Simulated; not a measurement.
# GaS (doublet): PBE, r2SCAN, PBE0, B3LYP, wB97M-V, B2PLYP, RPA-PBE over vertical spin and charge gaps, cc-pVTZ, part 2 of 3

Gaussian basis; cc-pVTZ, all electrons in the functionals, frozen cores in the correlation of double hybrids and RPA. The steps go on from the part before.

## (13) PBE0, charge 1, triplet

File in.yaml:

```yaml
crystal:
  periodic: [false, false, false]
  atoms:
    - {symbol: S, position_ang: [0.000000, 0.000000, 0.000000]}
    - {symbol: Ga, position_ang: [0.000000, 0.000000, 2.070500]}
basis:
  gaussian: {orbitals: cc-pVTZ}
total_charge: 1
magnetization: {spin_polarized: true, initial_magnetization: 2}
hamiltonian: {xc: {name: PBE0}}
output: {forces: true, orbitals: {seedname: orbitals}}
```

Run with:

```
dft run in.yaml --threads 1 --pin off --events-out ev --progress --plain --max-ram 2393MiB
```

What it wrote, shortened:

```text
Functional definition: PBE0
  name "PBE0"
  cite "Adamo & Barone, J. Chem. Phys. 110, 6158 (1999) doi:10.1063/1.478522"
  cite "Perdew, Burke & Ernzerhof, Phys. Rev. Lett. 77, 3865 (1996) doi:10.1103/PhysRevLett.77.3865"
  parent pbe
[...]
487 factors; integrals over basis functions are off by at most 1.0e-3 eV
[...]
mean field -63194.71785540 eV, -2322.3630462675 hartree, gradient 5.2e-5 eV, S^2 2.008157; 2 other end points of the search recorded, 0 dependent functions left out
[...]
reference -63194.71788209 eV, -2322.3630472485 hartree; 24, 22 occupied and 53, 55 virtual orbitals, 487 factors
Total energy: -63194.71788209 eV, -2322.3630472485 hartree
Atom 0 at     0.000000     0.000000     0.000000 Å, force    -0.000000     0.000000    -2.549155 eV/Å
Atom 1 at     0.000000     0.000000     2.070500 Å, force     0.000000    -0.000000     2.549155 eV/Å
Dipole moment:     0.000000     0.000000     0.290694 e Å
```

It took 8 s on 1 thread of Arm Neoverse N1, shared host.

From the report: ⟨S²⟩ of the determinant 2.008 (pure triplet: 2.00).

From charge 0, doublet: +9.303 eV.

The fields below are evaluated on a grid from the run's orbitals.

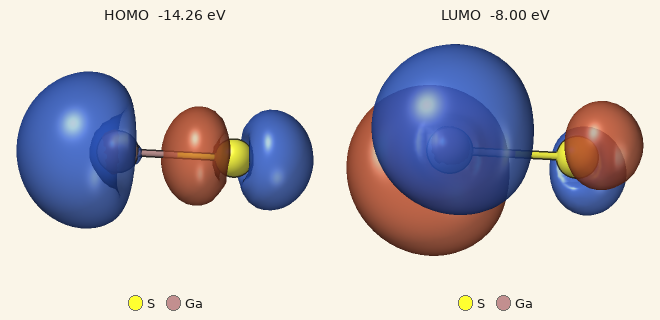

PBE0/cc-pVTZ orbitals (alpha spin) near the gap, drawn at the value that encloses 70 % of each; the two colours are the two signs.

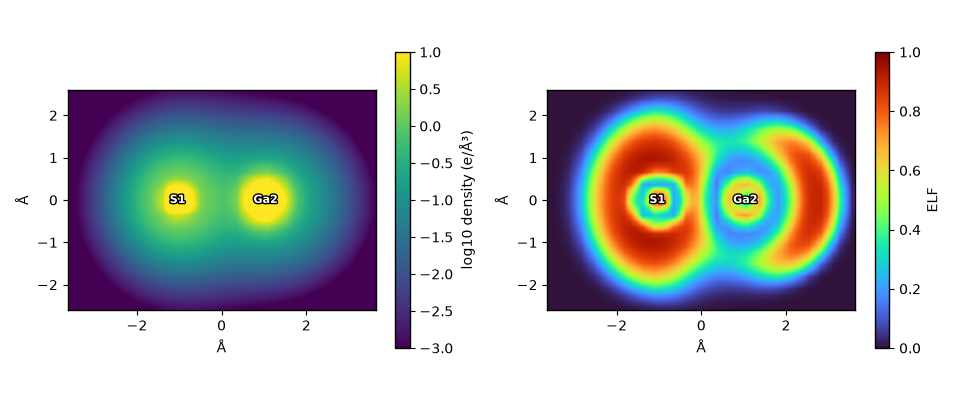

Density (left) and ELF (right) in a plane through or near 2 of the atoms.

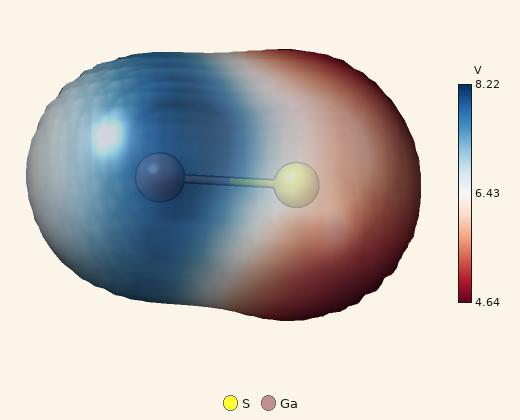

The potential that a unit positive charge feels on the 0.002 e/bohr³ surface, from 4.64 V near S1 to 8.22 V near Ga2.

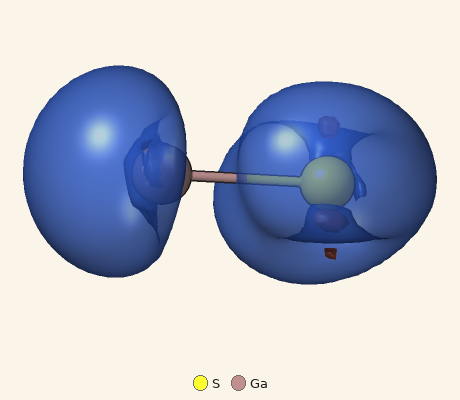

Spin density at ±0.03 e/Å³ (alpha excess blue, beta excess red).

## (14) B3LYP, charge 0, doublet

File in.yaml:

```yaml
crystal:
  periodic: [false, false, false]
  atoms:
    - {symbol: S, position_ang: [0.000000, 0.000000, 0.000000]}
    - {symbol: Ga, position_ang: [0.000000, 0.000000, 2.070500]}
basis:
  gaussian: {orbitals: cc-pVTZ}
magnetization: {spin_polarized: true, initial_magnetization: 1}
hamiltonian: {xc: {name: B3LYP}}
```

Launched as before.

What it wrote, shortened:

```text
Functional definition: B3LYP
  name "B3LYP"
  cite "Stephens, Devlin, Chabalowski & Frisch, J. Phys. Chem. 98, 11623 (1994) doi:10.1021/j100096a001"
  cite "Becke, Phys. Rev. A 38, 3098 (1988) doi:10.1103/PhysRevA.38.3098"
  cite "Lee, Yang & Parr, Phys. Rev. B 37, 785 (1988) doi:10.1103/PhysRevB.37.785"
  cite "Vosko, Wilk & Nusair, Can. J. Phys. 58, 1200 (1980) doi:10.1139/p80-159"
[...]
487 factors; integrals over basis functions are off by at most 1.0e-3 eV
[...]
mean field -63216.56476670 eV, -2323.1659054495 hartree, gradient 1.2e-5 eV, S^2 0.755506; 1 other end points of the search recorded, 0 dependent functions left out
reference -63216.56493965 eV, -2323.1659118054 hartree; 24, 23 occupied and 53, 54 virtual orbitals, 487 factors
Total energy: -63216.56493965 eV, -2323.1659118054 hartree
```

It took 7 s on 1 thread of Arm Neoverse N1, shared host.

From the report: ⟨S²⟩ of the determinant 0.756 (pure doublet: 0.75).

## (15) B3LYP, charge 0, quartet

Edit in.yaml of step 14 so:

```diff
@@ -7,3 +7,3 @@
   gaussian: {orbitals: cc-pVTZ}
-magnetization: {spin_polarized: true, initial_magnetization: 1}
+magnetization: {spin_polarized: true, initial_magnetization: 3}
 hamiltonian: {xc: {name: B3LYP}}
```

The command is unchanged.

What it wrote, shortened:

```text
Functional definition: B3LYP
  name "B3LYP"
  cite "Stephens, Devlin, Chabalowski & Frisch, J. Phys. Chem. 98, 11623 (1994) doi:10.1021/j100096a001"
  cite "Becke, Phys. Rev. A 38, 3098 (1988) doi:10.1103/PhysRevA.38.3098"
  cite "Lee, Yang & Parr, Phys. Rev. B 37, 785 (1988) doi:10.1103/PhysRevB.37.785"
  cite "Vosko, Wilk & Nusair, Can. J. Phys. 58, 1200 (1980) doi:10.1139/p80-159"
[...]
487 factors; integrals over basis functions are off by at most 1.0e-3 eV
[...]
mean field -63213.03733111 eV, -2323.0362745826 hartree, gradient 7.8e-6 eV, S^2 3.755354; 5 other end points of the search recorded, 0 dependent functions left out
reference -63213.03750612 eV, -2323.0362810142 hartree; 25, 22 occupied and 52, 55 virtual orbitals, 487 factors
Total energy: -63213.03750612 eV, -2323.0362810142 hartree
```

Wall time 18 s (1 thread of Arm Neoverse N1, shared host).

From the report: ⟨S²⟩ of the determinant 3.755 (pure quartet: 3.75).

From charge 0, doublet: +3.527 eV.

## (16) B3LYP, charge 1, singlet

Edit in.yaml of step 15 so:

```diff
@@ -7,3 +7,4 @@
   gaussian: {orbitals: cc-pVTZ}
-magnetization: {spin_polarized: true, initial_magnetization: 3}
+total_charge: 1
+magnetization: {spin_polarized: true, initial_magnetization: 0}
 hamiltonian: {xc: {name: B3LYP}}
```

Launched as before.

What it wrote, shortened:

```text
Functional definition: B3LYP
  name "B3LYP"
  cite "Stephens, Devlin, Chabalowski & Frisch, J. Phys. Chem. 98, 11623 (1994) doi:10.1021/j100096a001"
  cite "Becke, Phys. Rev. A 38, 3098 (1988) doi:10.1103/PhysRevA.38.3098"
  cite "Lee, Yang & Parr, Phys. Rev. B 37, 785 (1988) doi:10.1103/PhysRevB.37.785"
  cite "Vosko, Wilk & Nusair, Can. J. Phys. 58, 1200 (1980) doi:10.1139/p80-159"
[...]
487 factors; integrals over basis functions are off by at most 1.0e-3 eV
[...]
mean field -63207.02486269 eV, -2322.8153204434 hartree, gradient 2.8e-6 eV, S^2 1.009371; 13 other end points of the search recorded, 0 dependent functions left out
reference -63207.02505405 eV, -2322.8153274760 hartree; 23, 23 occupied and 54, 54 virtual orbitals, 487 factors
Total energy: -63207.02505405 eV, -2322.8153274760 hartree
```

It took 46 s on 1 thread of Arm Neoverse N1, shared host.

From the report: ⟨S²⟩ of the determinant 1.009 (pure singlet: 0.00). The determinant is far from a pure spin state, so its energy mixes those of several spin states (harmless only where they are near-degenerate, as at dissociation).

From charge 0, doublet: +9.540 eV.

## (17) B3LYP, charge 1, triplet

Edit in.yaml of step 16 so:

```diff
@@ -8,3 +8,3 @@
 total_charge: 1
-magnetization: {spin_polarized: true, initial_magnetization: 0}
+magnetization: {spin_polarized: true, initial_magnetization: 2}
 hamiltonian: {xc: {name: B3LYP}}
```

Same command.

What it wrote, shortened:

```text
Functional definition: B3LYP
  name "B3LYP"
  cite "Stephens, Devlin, Chabalowski & Frisch, J. Phys. Chem. 98, 11623 (1994) doi:10.1021/j100096a001"
  cite "Becke, Phys. Rev. A 38, 3098 (1988) doi:10.1103/PhysRevA.38.3098"
  cite "Lee, Yang & Parr, Phys. Rev. B 37, 785 (1988) doi:10.1103/PhysRevB.37.785"
  cite "Vosko, Wilk & Nusair, Can. J. Phys. 58, 1200 (1980) doi:10.1139/p80-159"
[...]
487 factors; integrals over basis functions are off by at most 1.0e-3 eV
[...]
mean field -63207.16994671 eV, -2322.8206521832 hartree, gradient 3.6e-5 eV, S^2 2.006276; 2 other end points of the search recorded, 0 dependent functions left out
reference -63207.17013892 eV, -2322.8206592467 hartree; 24, 22 occupied and 53, 55 virtual orbitals, 487 factors
Total energy: -63207.17013892 eV, -2322.8206592467 hartree
```

Run time: 7 s. Hardware: 1 thread of Arm Neoverse N1, shared host.

From the report: ⟨S²⟩ of the determinant 2.006 (pure triplet: 2.00).

From charge 0, doublet: +9.395 eV.

## (18) wB97M-V, charge 0, doublet

File in.yaml:

```yaml
crystal:
  periodic: [false, false, false]
  atoms:
    - {symbol: S, position_ang: [0.000000, 0.000000, 0.000000]}
    - {symbol: Ga, position_ang: [0.000000, 0.000000, 2.070500]}
basis:
  gaussian: {orbitals: cc-pVTZ}
magnetization: {spin_polarized: true, initial_magnetization: 1}
hamiltonian: {xc: {name: wB97M-V}}
output: {orbitals: {seedname: orbitals}}
```

Launched as before.

What it wrote, shortened:

```text
Functional definition: wB97M-V
  name "wB97M-V"
  cite "Mardirossian & Head-Gordon, J. Chem. Phys. 144, 214110 (2016) doi:10.1063/1.4952647"
  cite "Becke, J. Chem. Phys. 107, 8554 (1997) doi:10.1063/1.475007"
  cite "Vydrov & Van Voorhis, J. Chem. Phys. 133, 244103 (2010) doi:10.1063/1.3521275"
  # Of w^i u^j: cxij and so on, Table III.
[...]
  gx(w, u) = 1 - cx + cx01*u + cx10*w
[...]
487 factors; integrals over basis functions are off by at most 1.0e-3 eV
128 factors; integrals over basis functions are off by at most 2.7e-5 eV
[...]
mean field -63211.32397363 eV, -2322.9733098565 hartree, gradient 4.9e-6 eV, S^2 0.758066; 1 other end points of the search recorded, 0 dependent functions left out
reference -63211.32400623 eV, -2322.9733110547 hartree; 24, 23 occupied and 53, 54 virtual orbitals, 487 factors
Total energy: -63211.32400623 eV, -2322.9733110547 hartree
```

Wall time 31 s (1 thread of Arm Neoverse N1, shared host).

From the report: ⟨S²⟩ of the determinant 0.758 (pure doublet: 0.75).

## (19) wB97M-V, charge 0, quartet

File in.yaml:

```yaml
crystal:
  periodic: [false, false, false]
  atoms:
    - {symbol: S, position_ang: [0.000000, 0.000000, 0.000000]}
    - {symbol: Ga, position_ang: [0.000000, 0.000000, 2.070500]}
basis:
  gaussian: {orbitals: cc-pVTZ}
magnetization: {spin_polarized: true, initial_magnetization: 3}
hamiltonian: {xc: {name: wB97M-V}}
output: {forces: true, orbitals: {seedname: orbitals}}
```

The command is unchanged.

What it wrote:

```text
Functional definition: wB97M-V
  name "wB97M-V"
  cite "Mardirossian & Head-Gordon, J. Chem. Phys. 144, 214110 (2016) doi:10.1063/1.4952647"
  cite "Becke, J. Chem. Phys. 107, 8554 (1997) doi:10.1063/1.475007"
  cite "Vydrov & Van Voorhis, J. Chem. Phys. 133, 244103 (2010) doi:10.1063/1.3521275"
  # Of w^i u^j: cxij and so on, Table III.
  parameter omega = 0.3/bohr
  parameter cx = 0.15
  parameter cx01 = 1.007
  parameter cx10 = 0.259
  parameter css00 = 0.443
  parameter css04 = -1.437
  parameter css10 = -4.535
  parameter css20 = -3.390
  parameter css43 = 4.278
  parameter cos00 = 1.000
  parameter cos10 = 1.358
  parameter cos20 = 2.924
  parameter cos21 = -8.812
  parameter cos60 = -1.390
  parameter cos61 = 9.142
  parameter b = 6.0
  parameter c = 0.01
  gx(w, u) = 1 - cx + cx01*u + cx10*w
  gss(w, u) = css00 + css04*u^4 + css10*w + css20*w^2 + css43*w^4*u^3
  gos(w, u) = cos00 + cos10*w + (cos20 + cos21*u)*w^2 + (cos60 + cos61*u)*w^6
  exchange = spin_sum(e_x_unif_sr(omega)*gx(b97_w, b97_u_x)) + cx*exact_x_sr(omega) + exact_x_lr(omega)
  correlation = spin_sum(e_c_pw_mod_same_spin*gss(b97_w, b97_u_same))
      + integral(e_c_pw_mod_opposite_spin*gos(b97_w_opposite, b97_u_opposite)) + vv10(b, c)
487 factors; integrals over basis functions are off by at most 1.0e-3 eV
128 factors; integrals over basis functions are off by at most 2.7e-5 eV
mean field evaluation 1: about -63207.3126 eV, gradient 8.9e0 eV
mean field evaluation 2: about -63207.6143 eV, gradient 6.7e0 eV
mean field evaluation 4: about -63207.8044 eV, gradient 5.0e-1 eV
mean field evaluation 8: about -63207.8281 eV, gradient 1.8e-1 eV
mean field evaluation 16: about -63207.8414 eV, gradient 1.0e-2 eV
mean field evaluation 32: about -63207.8273 eV, gradient 5.4e-1 eV
mean field -63207.84140280 eV, -2322.8453277392 hartree, gradient 2.1e-5 eV, S^2 3.755362; 2 other end points of the search recorded, 0 dependent functions left out
the calculation of the forces begins
reference -63207.84143320 eV, -2322.8453288565 hartree; 25, 22 occupied and 52, 55 virtual orbitals, 487 factors
Total energy: -63207.84143320 eV, -2322.8453288565 hartree
Atom 0 at     0.000000     0.000000     0.000000 Å, force     0.000000     0.000000    -3.279047 eV/Å
Atom 1 at     0.000000     0.000000     2.070500 Å, force    -0.000000    -0.000000     3.279047 eV/Å
Dipole moment:     0.000000     0.000000     0.037385 e Å
```

It took 57 s on 1 thread of Arm Neoverse N1, shared host.

From the report: ⟨S²⟩ of the determinant 3.755 (pure quartet: 3.75).

From charge 0, doublet: +3.483 eV.

## (20) wB97M-V, charge 1, singlet

Edit in.yaml of step 19 so:

```diff
@@ -7,3 +7,4 @@
   gaussian: {orbitals: cc-pVTZ}
-magnetization: {spin_polarized: true, initial_magnetization: 3}
+total_charge: 1
+magnetization: {spin_polarized: true, initial_magnetization: 0}
 hamiltonian: {xc: {name: wB97M-V}}
```

Launched as before.

What it wrote:

```text
Functional definition: wB97M-V
  name "wB97M-V"
  cite "Mardirossian & Head-Gordon, J. Chem. Phys. 144, 214110 (2016) doi:10.1063/1.4952647"
  cite "Becke, J. Chem. Phys. 107, 8554 (1997) doi:10.1063/1.475007"
  cite "Vydrov & Van Voorhis, J. Chem. Phys. 133, 244103 (2010) doi:10.1063/1.3521275"
  # Of w^i u^j: cxij and so on, Table III.
  parameter omega = 0.3/bohr
  parameter cx = 0.15
  parameter cx01 = 1.007
  parameter cx10 = 0.259
  parameter css00 = 0.443
  parameter css04 = -1.437
  parameter css10 = -4.535
  parameter css20 = -3.390
  parameter css43 = 4.278
  parameter cos00 = 1.000
  parameter cos10 = 1.358
  parameter cos20 = 2.924
  parameter cos21 = -8.812
  parameter cos60 = -1.390
  parameter cos61 = 9.142
  parameter b = 6.0
  parameter c = 0.01
  gx(w, u) = 1 - cx + cx01*u + cx10*w
  gss(w, u) = css00 + css04*u^4 + css10*w + css20*w^2 + css43*w^4*u^3
  gos(w, u) = cos00 + cos10*w + (cos20 + cos21*u)*w^2 + (cos60 + cos61*u)*w^6
  exchange = spin_sum(e_x_unif_sr(omega)*gx(b97_w, b97_u_x)) + cx*exact_x_sr(omega) + exact_x_lr(omega)
  correlation = spin_sum(e_c_pw_mod_same_spin*gss(b97_w, b97_u_same))
      + integral(e_c_pw_mod_opposite_spin*gos(b97_w_opposite, b97_u_opposite)) + vv10(b, c)
487 factors; integrals over basis functions are off by at most 1.0e-3 eV
128 factors; integrals over basis functions are off by at most 2.7e-5 eV
mean field evaluation 1: about -63193.3360 eV, gradient 3.4e1 eV
mean field evaluation 2: about -63168.0187 eV, gradient 7.1e1 eV
mean field evaluation 4: about -63201.4321 eV, gradient 2.0e0 eV
mean field evaluation 8: about -63201.4832 eV, gradient 7.7e-2 eV
mean field evaluation 16: about -63201.4835 eV, gradient 1.7e-4 eV
mean field evaluation 32: about -63201.6297 eV, gradient 2.4e-1 eV
mean field evaluation 64: about -63201.4835 eV, gradient 1.1e-3 eV
mean field -63201.86965361 eV, -2322.6258700043 hartree, gradient 1.8e-5 eV, S^2 1.008005; 5 other end points of the search recorded, 0 dependent functions left out
the calculation of the forces begins
reference -63201.86969084 eV, -2322.6258713726 hartree; 23, 23 occupied and 54, 54 virtual orbitals, 487 factors
Total energy: -63201.86969084 eV, -2322.6258713726 hartree
Atom 0 at     0.000000     0.000000     0.000000 Å, force     0.000000    -0.000000    -2.307414 eV/Å
Atom 1 at     0.000000     0.000000     2.070500 Å, force    -0.000000     0.000000     2.307414 eV/Å
Dipole moment:     0.000000     0.000000     0.306035 e Å
```

It took 84 s on 1 thread of Arm Neoverse N1, shared host.

From the report: ⟨S²⟩ of the determinant 1.008 (pure singlet: 0.00). The determinant is far from a pure spin state, so its energy mixes those of several spin states (harmless only where they are near-degenerate, as at dissociation).

From charge 0, doublet: +9.454 eV.

## (21) wB97M-V, charge 1, triplet

Edit in.yaml of step 20 so:

```diff
@@ -8,3 +8,3 @@
 total_charge: 1
-magnetization: {spin_polarized: true, initial_magnetization: 0}
+magnetization: {spin_polarized: true, initial_magnetization: 2}
 hamiltonian: {xc: {name: wB97M-V}}
```

Same command.

What it wrote:

```text
Functional definition: wB97M-V
  name "wB97M-V"
  cite "Mardirossian & Head-Gordon, J. Chem. Phys. 144, 214110 (2016) doi:10.1063/1.4952647"
  cite "Becke, J. Chem. Phys. 107, 8554 (1997) doi:10.1063/1.475007"
  cite "Vydrov & Van Voorhis, J. Chem. Phys. 133, 244103 (2010) doi:10.1063/1.3521275"
  # Of w^i u^j: cxij and so on, Table III.
  parameter omega = 0.3/bohr
  parameter cx = 0.15
  parameter cx01 = 1.007
  parameter cx10 = 0.259
  parameter css00 = 0.443
  parameter css04 = -1.437
  parameter css10 = -4.535
  parameter css20 = -3.390
  parameter css43 = 4.278
  parameter cos00 = 1.000
  parameter cos10 = 1.358
  parameter cos20 = 2.924
  parameter cos21 = -8.812
  parameter cos60 = -1.390
  parameter cos61 = 9.142
  parameter b = 6.0
  parameter c = 0.01
  gx(w, u) = 1 - cx + cx01*u + cx10*w
  gss(w, u) = css00 + css04*u^4 + css10*w + css20*w^2 + css43*w^4*u^3
  gos(w, u) = cos00 + cos10*w + (cos20 + cos21*u)*w^2 + (cos60 + cos61*u)*w^6
  exchange = spin_sum(e_x_unif_sr(omega)*gx(b97_w, b97_u_x)) + cx*exact_x_sr(omega) + exact_x_lr(omega)
  correlation = spin_sum(e_c_pw_mod_same_spin*gss(b97_w, b97_u_same))
      + integral(e_c_pw_mod_opposite_spin*gos(b97_w_opposite, b97_u_opposite)) + vv10(b, c)
487 factors; integrals over basis functions are off by at most 1.0e-3 eV
128 factors; integrals over basis functions are off by at most 2.7e-5 eV
mean field evaluation 1: about -63198.8887 eV, gradient 2.2e1 eV
mean field evaluation 2: about -63199.9905 eV, gradient 2.0e1 eV
mean field evaluation 4: about -63202.0171 eV, gradient 8.6e-1 eV
mean field evaluation 8: about -63202.0302 eV, gradient 2.1e-2 eV
mean field evaluation 16: about -63202.0302 eV, gradient 6.3e-5 eV
mean field evaluation 32: about -63202.0302 eV, gradient 4.9e-5 eV
mean field -63202.03019245 eV, -2322.6317696977 hartree, gradient 4.9e-5 eV, S^2 2.008077; 2 other end points of the search recorded, 0 dependent functions left out
the calculation of the forces begins
reference -63202.03022963 eV, -2322.6317710640 hartree; 24, 22 occupied and 53, 55 virtual orbitals, 487 factors
Total energy: -63202.03022963 eV, -2322.6317710640 hartree
Atom 0 at     0.000000     0.000000     0.000000 Å, force     0.000000     0.000000    -2.577129 eV/Å
Atom 1 at     0.000000     0.000000     2.070500 Å, force    -0.000000    -0.000000     2.577129 eV/Å
Dipole moment:     0.000000     0.000000     0.278548 e Å
```

It took 30 s on 1 thread of Arm Neoverse N1, shared host.

From the report: ⟨S²⟩ of the determinant 2.008 (pure triplet: 2.00).

From charge 0, doublet: +9.294 eV.

(Continued in part 3 of 3.)
